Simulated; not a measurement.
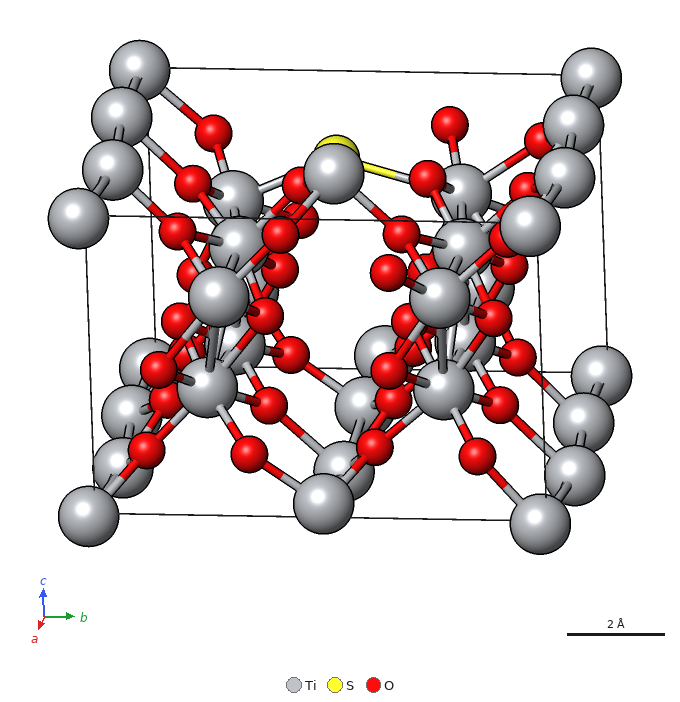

**Figure 1.** The input geometry (ball-and-stick view of the cell of the calculation, seen at an oblique angle). An atom can appear more than once, as a periodic image.

## Ti₁₈SO₃₅: single-point calculation (part 1 of 2)

System: Ti₁₈SO₃₅ (defect cell, 54 atoms in the cell).
Method: DFT PBE, scalar-relativistic, plane waves, PAW, spin-polarised.

The structure derives from a Materials Project entry.

Log
```
Warning: checkpoint.read: spin seed differs: saved dab8de382e1a…, current fabeab18c3a5…; the loaded state replaces the seed-built initial guess (but the starting_ns of a DFT+U solve that opens without the state's occupation matrices), so the run may converge into the producing seed's basin, or, where the symmetry group that follows from this deck's starting moments and starting_ns does not hold the saved magnetisation, lose that magnetisation at its first build. Where atoms have moved since the state was saved, this difference can also decide whether moments are moved with them. A self-consistent run of this deck without the state starts from its starting moments and, under a DFT+U term, its starting_ns
scf.n_extra_bands = 20 over 216 filled bands (N_el = 432.0): the run solves 236 bands
Engine: dft, x86_64-unknown-linux-gnu
Pseudopotentials: kind: paw
Pseudopotential: Ti, paw, valence charge 12, recommended cutoff 420 eV (normal), Ti.paw
Pseudopotential: S, paw, valence charge 6, recommended cutoff 420 eV (normal), S.paw
Pseudopotential: O, paw, valence charge 6, recommended cutoff 420 eV (normal), O.paw
Functional definition: PBE
  parameter kappa = 0.804
  parameter beta = 0.06672455060314922
  exchange = pbe_x(kappa = kappa, mu = beta*pi^2/3)
  correlation = pbe_c(beta = beta)
Crystal: 54 atoms, lattice volume = 593.882 Å³
Basis set: ecut = 420 eV, 11597 PW (Γ), exchange–correlation on 120×128×100 points (8 copies of the dense FFT grid, shifted against one another)
Bands: 236, of which v1, the nominal top of the filled ones, is band 216 counted from 1 (215 counted from 0)
Symmetry: 1 space group operations
Space group: P1 (ITA 1), of the structure as read, at distance tolerance 8.4e-5 Å
k-points: 4
Non-local potential: Ti, projectors of the file, l = 0: 3, l = 1: 2, l = 2: 3, l = 3: 1
Non-local potential: S, projectors of the file, l = 0: 2, l = 1: 2, l = 2: 2
Non-local potential: O, projectors of the file, l = 0: 2, l = 1: 2, l = 2: 1
PAW form: soft (Blöchl's): semilocal exchange-correlation on the pseudo side does not see the compensation charge
PAW one-centre angular grid: Ti, 590 points (default); XC on 64 Gauss nodes
PAW one-centre angular grid: S, 110 points (default); XC on 64 Gauss nodes
PAW one-centre angular grid: O, 110 points (default); XC on 64 Gauss nodes
Initial density: read from a saved state, or passed on in memory by an earlier SCF of this step, an earlier step, the calling program or the single point that the run made first
Stability of the state it starts from, as read at its close in the collinear treatment: not read negative (Ritz values of 1 − χ₀K, real part plus size of imaginary part, from 1.1 to 1.1, by its mixing steps under no symmetry); its run was given moments
Initial wavefunctions: pseudopotential atomic-orbital guess
Functional: x = pbe(κ = 0.804, μ = 0.2195149727645171), c = pbe(β = 0.06672455060314922)
iter 1 solved again at ethr=5.95e-8 eV; its pass at ethr=3.10e-3 eV (dr2=2.57e-4 eV) is discarded
SCF iter   1: F=—  HF=-65827.321947 eV  |F-HF|=—  |Δ(HF+E_count)|=         —  Δρ=1.69e-6 (↑1.69e-6 ↓1.69e-6)  dr2=7.70e-8  dr2_m=4.12e-13  M=0.000 μB ∫|m|=0.000 μB  β_m=0.30  ethr=5.95e-8  ⟨swp⟩=4.5  Hψ=13230  notcnv=0
preconditioner: auto → Resta (q_TF=auto, 2.587 Å⁻¹)  ε∞=9.4  [insulator: Δε(μ)=2.030 eV  Ē_g=8.942 eV  σ=0.050 eV  W_gap=1.00  n_scr=172 (ndim 8)  ℏωp=25.9 eV  f_vac=0.067  D(μ)=0.00/eV (n_scr^D=0)  ε∞_Penn≈9.4]
spin=Collinear: Resta preconditioning applied to the charge; magnetization (m = ρ↑ − ρ↓) channel mixes plain (no charge-response kernel on spin).
SCF iter   2: F=—  HF=-65827.321536 eV  |F-HF|=—  |Δ(HF+E_count)|=   4.11e-4  Δρ=7.33e-7 (↑7.33e-7 ↓7.31e-7)  dr2=2.23e-8  dr2_m=1.98e-13  M=0.000 μB ∫|m|=0.000 μB  β_m=0.37  ethr=1.78e-11  ⟨swp⟩=6.2  Hψ=6646  notcnv=0
SCF iter   3: F=-65827.321536 eV  HF=-65827.321536 eV  |F-HF|=6.00e-9  |Δ(HF+E_count)|=   5.59e-9  Δρ=5.13e-7 (↑5.11e-7 ↓5.13e-7)  dr2=1.18e-8  dr2_m=8.03e-14  M=0.000 μB ∫|m|=0.000 μB  ethr=5.17e-12  ⟨swp⟩=1.0  Hψ=3831  notcnv=0
SCF 1 converged in 3 iterations: F = -65827.321536 eV  dr2 = 1.18e-8
  greatest PAW one-centre occupation: 0.999 electrons in one spin orbital (limit 2), on the Ti atom at site 17 (counted from 0), in its partial waves of l = 0
NSCF: frozen V_eff on 4 k-points
SCF converged after 3 iterations
Magnetization: 0.0000 μB (216.0000 up, 216.0000 down)
Absolute magnetization: 0.0000 μB (∫|ρ↑−ρ↓|, with the PAW one-centre terms)
Spin contamination: 0.0000 ħ² per cell (⟨S²⟩ above its minimum at these occupations)
Per-site moments (μB) at R_I (Å): [(2.9228346687690608e-8, 0.7634574886842757), (7.203858157919873e-9, 0.7837155492640129), (9.469006141875015e-9, 0.7783721529032155), (1.0208675298239797e-8, 0.7829929490443662), (1.0989509146833408e-8, 0.770090791057768), (9.589382532260673e-9, 0.782579535040276), (8.453033235902182e-9, 0.7848039770765229), (9.376319005213597e-9, 0.7675285612488508), (7.276715890731394e-9, 0.7718049359651229), (1.2057806242123834e-8, 0.7821430062158219), (9.309398933777195e-9, 0.7649963952641406), (1.2639244685750355e-8, 0.798647363866661), (9.66699642609063e-9, 0.7830296804387428), (2.336524462901398e-8, 0.7657458212684165), (8.763534597824673e-9, 0.7946071516246127), (2.2868656639443473e-8, 0.7707038636070553), (7.210237808966994e-9, 0.767943895584134), (7.2191810594260504e-9, 0.7801197252694224), (1.4623431415821828e-8, 0.9702968713748721), (-1.3539935069744807e-8, 0.7830296804387428), (-1.236402150887468e-8, 0.7876939851888657), (-7.038957526541507e-9, 0.7946071516246127), (-1.1556840073011291e-8, 0.7896587908797178), (-9.581995773753018e-9, 0.7880755933441622), (-1.4319195137260192e-8, 0.770090791057768), (-1.2274454125559555e-8, 0.7675285612488508), (-1.2853414926882643e-8, 0.7783721529032155), (-1.1252319411370904e-8, 0.7857564323428315), (-1.2411227598222881e-8, 0.7948552359029261), (-1.1051677555912e-8, 0.7992415682440281), (-1.5586951434065263e-8, 0.7707038636070553), (-8.733448633682305e-9, 0.7991737112086491), (-7.776887308191763e-9, 0.7718049359651229), (-1.2065313721035979e-8, 0.7821430062158219), (-1.536435697399557e-8, 0.7657458212684165), (-8.190834817583283e-9, 0.7961069258362712), (-1.6538361093358567e-8, 0.7720819690039975), (-1.4313469460118107e-8, 0.782579535040276), (-1.625248587338399e-8, 0.7726533988110086), (-1.3505037584774195e-8, 0.7829929490443662), (-8.360808691643603e-9, 0.767943895584134), (-5.993291572773079e-9, 0.7801197252694224), (-1.903463755689967e-8, 0.7634574886842757), (-1.22246748669651e-8, 0.7837155492640129), (-9.042145351930236e-9, 0.7649963952641406), (-1.3372617448278117e-8, 0.7989622391042461), (-8.490095069239948e-9, 0.7848039770765229), (-1.1670302984499638e-8, 0.8019944343939917), (-7.832664096777984e-9, 0.7911945611661945), (-2.1301786257878677e-8, 0.7820859279018433), (-6.971251915867314e-9, 0.7980694557572638), (-1.5303998065008206e-8, 0.7748880958896952), (-8.210774534236824e-9, 0.7827702633637778), (-1.7098697740719717e-8, 0.7739208198342789)]
Free energy (F): -65827.321536 eV
Harris-Foulkes:  -65827.321536 eV  (|F-HF|=6.00e-9)
Internal energy: -65827.321536 eV  (E = F + TS)
E sigma→0 (E₀):  -65827.321536 eV
Fermi energy:    9.548365 eV
--- Per-component energies (eV) ---
  E_band       = -3783.826579
  E_kinetic    = 11173.417337
  E_local      = -30910.621506  (includes V_loc(G=0)·N_el)
  E_nonlocal   = 1756.595587
  E_hartree    = 12035.631634
  E_xc         = -4463.074251
  E_vxc        = -5616.370379  (∫ρ·V_xc dr)
  E_paw        = -24944.596975  (= ΣΔE_a)
  E_vpaw       = -4258.206428  (= ΣTr[D̂ρ^β])
  E_aug_tail   = 0.088170  (compensation charges beyond the density's cutoff)
  E_ewald      = -30474.761532
  E_smearing   = -0.000000  (= −TS)
  E_closure    = 0.000000  (closes the sum)
  Σ components = -65827.321536   (vs F -65827.321536, Δ=0.00e0)
--- Forces (eV/Å), atoms counted from 1 ---
  atom   1  Ti    -0.01129290     0.02181429    -0.01317200
  atom   2  Ti    -0.00023114    -0.00197265    -0.00940726
  atom   3  Ti     0.00046092     0.00651877     0.01199600
  atom   4  Ti     0.00060522     0.00706518    -0.00237341
  atom   5  Ti     0.01558886     0.00058286    -0.00222211
  atom   6  Ti     0.01754588     0.00734083    -0.01324900
  atom   7  Ti     0.00059335     0.00673062     0.01078873
  atom   8  Ti    -0.00530209    -0.00929312    -0.01450446
  atom   9  Ti    -0.01068402     0.01080052     0.00120123
  atom  10  Ti     0.01225039    -0.00889594     0.00829584
  atom  11  Ti     0.02579407     0.00187673     0.00270132
  atom  12  Ti    -0.00740564    -0.00287943     0.00612513
  atom  13  Ti     0.00019437     0.01378840    -0.01097170
  atom  14  Ti     0.01019820    -0.01158134     0.01115729
  atom  15  Ti    -0.00788164     0.00841818    -0.00639729
  atom  16  Ti    -0.01630444    -0.00381738     0.01127314
  atom  17  Ti     0.00608960     0.01138497    -0.00427095
  atom  18  Ti    -0.00093324    -0.03728563     0.01043446
  atom  19  S     -0.00186715    -0.00050629    -0.00358821
  atom  20  O     -0.00024273     0.00314391     0.00678338
  atom  21  O      0.01161343     0.00844140    -0.00360953
  atom  22  O      0.00123310    -0.00596538    -0.00045723
  atom  23  O     -0.00915762     0.00416447    -0.00544561
  atom  24  O     -0.00140526    -0.00898873    -0.00954389
  atom  25  O      0.00247855    -0.00625145    -0.01041274
  atom  26  O     -0.00360580     0.00569732     0.01526188
  atom  27  O     -0.00737322     0.00125685    -0.00335142
  atom  28  O     -0.00769508     0.00772384     0.00405323
  atom  29  O      0.00054374     0.00050760    -0.00043980
  atom  30  O     -0.00761361    -0.00453945    -0.00855267
  atom  31  O      0.00378666    -0.00336373    -0.00115544
  atom  32  O     -0.00639179     0.00139816     0.00103270
  atom  33  O     -0.00411852    -0.00672846    -0.00058440
  atom  34  O     -0.00284919    -0.00248417    -0.00209322
  atom  35  O     -0.00211078     0.00908548    -0.00363036
  atom  36  O      0.00911000    -0.00661423     0.00803199
  atom  37  O     -0.00709653    -0.00833966    -0.00160686
  atom  38  O      0.01582185     0.00240736    -0.00849204
  atom  39  O      0.00614472    -0.00810184     0.00199510
  atom  40  O     -0.01460435    -0.00240455    -0.00393429
  atom  41  O     -0.00433829     0.00101103    -0.00524182
  atom  42  O     -0.00353274     0.01075956    -0.00728735
  atom  43  O      0.00042484    -0.00425689     0.01310666
  atom  44  O      0.00346344    -0.00994894     0.00059063
  atom  45  O     -0.01287779    -0.01093995    -0.00203124
  atom  46  O      0.00607152     0.00227031    -0.00329633
  atom  47  O     -0.00281444     0.00132781     0.00485884
  atom  48  O      0.00039964     0.00401035     0.00455236
  atom  49  O     -0.00186571    -0.00694816     0.00401972
  atom  50  O      0.00773043     0.00414982     0.01462986
  atom  51  O      0.00401072    -0.00984501    -0.00201398
  atom  52  O     -0.00405209     0.00757635    -0.00190817
  atom  53  O     -0.00569209    -0.00471399     0.00656927
  atom  54  O      0.00918590     0.01540320     0.00579504
  max |Σ_I F_I| component: 1.02e-5 eV/Å
--- Band table (eV; the first three rows and the last of 8) ---
  k-point 0 ↑: bands = ["-48.4734", "-48.4209", "-48.3687", "-48.3280", "-48.3239", "-48.3049", "-48.2923", "-48.2802", "-48.2724", "-48.2572", "-48.2477", "-48.2255", "-48.1748", "-48.1536", "-48.1437", "-48.1335", "-48.1299", "-47.9893", "-24.9231", "-24.8446", "-24.8313", "-24.7990", "-24.7829", "-24.7758", "-24.7596", "-24.7551", "-24.7548", "-24.7293", "-24.7259", "-24.7199", "-24.7094", "-24.7015", "-24.6935", "-24.6707", "-24.6529", "-24.6380", "-24.6186", "-24.6029", "-24.5951", "-24.5817",
      "-24.5726", "-24.5630", "-24.5525", "-24.5453", "-24.5374", "-24.5338", "-24.5277", "-24.5127", "-24.5035", "-24.4913", "-24.4877", "-24.4750", "-24.4630", "-24.4555", "-24.4415", "-24.4351", "-24.4274", "-24.4193", "-24.4157", "-24.4014", "-24.3851", "-24.3794", "-24.3755", "-24.3623", "-24.3546", "-24.3464", "-24.3415", "-24.3366", "-24.3111", "-24.2817", "-24.2778", "-24.2403", "-9.7310", "-9.2885", "-9.1226", "-8.8674", "-8.8469", "-8.7949", "-8.7477", "-8.7412",
      "-8.7104", "-8.6612", "-8.6283", "-8.5773", "-8.5667", "-8.5027", "-8.4800", "-8.4433", "-8.4307", "-8.3666", "-8.2960", "-8.2866", "-8.2572", "-8.2476", "-8.2377", "-8.2298", "-8.2202", "-8.1874", "-8.1729", "-8.1567", "-8.1334", "-8.1220", "-8.1035", "-8.0843", "-8.0693", "-7.9795", "-7.8631", "-2.5335", "3.0232", "3.2176", "3.2895", "3.4395", "3.5528", "3.6353", "3.6862", "3.7012", "3.7480", "3.7741", "3.7788", "3.8046",
      "3.8309", "3.8441", "3.8658", "3.9150", "3.9605", "4.0150", "4.0370", "4.0685", "4.0860", "4.1104", "4.1302", "4.1637", "4.1666", "4.2156", "4.2498", "4.3090", "4.3407", "4.3960", "4.4654", "4.5039", "4.5287", "4.5838", "4.6246", "4.6707", "4.6996", "4.7634", "4.8112", "4.8795", "4.9048", "4.9389", "4.9831", "5.0367", "5.0880", "5.1153", "5.1591", "5.1993", "5.2551", "5.2666", "5.3166", "5.3308",
      "5.3457", "5.3889", "5.5141", "5.5946", "5.6319", "5.8526", "5.8655", "5.9127", "5.9330", "5.9566", "6.0118", "6.0664", "6.0952", "6.1703", "6.1984", "6.2170", "6.2806", "6.2979", "6.3018", "6.3656", "6.3936", "6.4306", "6.4689", "6.4822", "6.5497", "6.5650", "6.6080", "6.6660", "6.6837", "6.7678", "6.7880", "6.8435", "6.9058", "6.9673", "6.9909", "7.0215", "7.0392", "7.0933", "7.1348", "7.1639",
      "7.2005", "7.2477", "7.2966", "7.3074", "7.3330", "7.3624", "7.4347", "7.4730", "7.4978", "7.5082", "7.5456", "7.6692", "7.8795", "8.2788", "8.4583", "8.5092", "10.5633", "10.6649", "10.7825", "10.8331", "10.8832", "10.9134", "10.9256", "10.9528", "10.9669", "10.9899", "11.0523", "11.0557", "11.1207", "11.1770", "11.2110", "11.2557", "11.2740", "11.2967", "11.3629", "11.3741"]
```

Time and hardware: the run behind this (54 atoms in its input, 3 SCF iterations) took 33 s of wall time on 8 threads of AMD EPYC 9R45 (Zen 5), with a peak memory of 6 GiB. Command: `dft run input.yaml --threads 8 --pin off --max-ram 16384MiB --backend cpu --events-out ev --progress --plain --runs-dir out`. The host was shared, so the time is rough. The program was a development build.
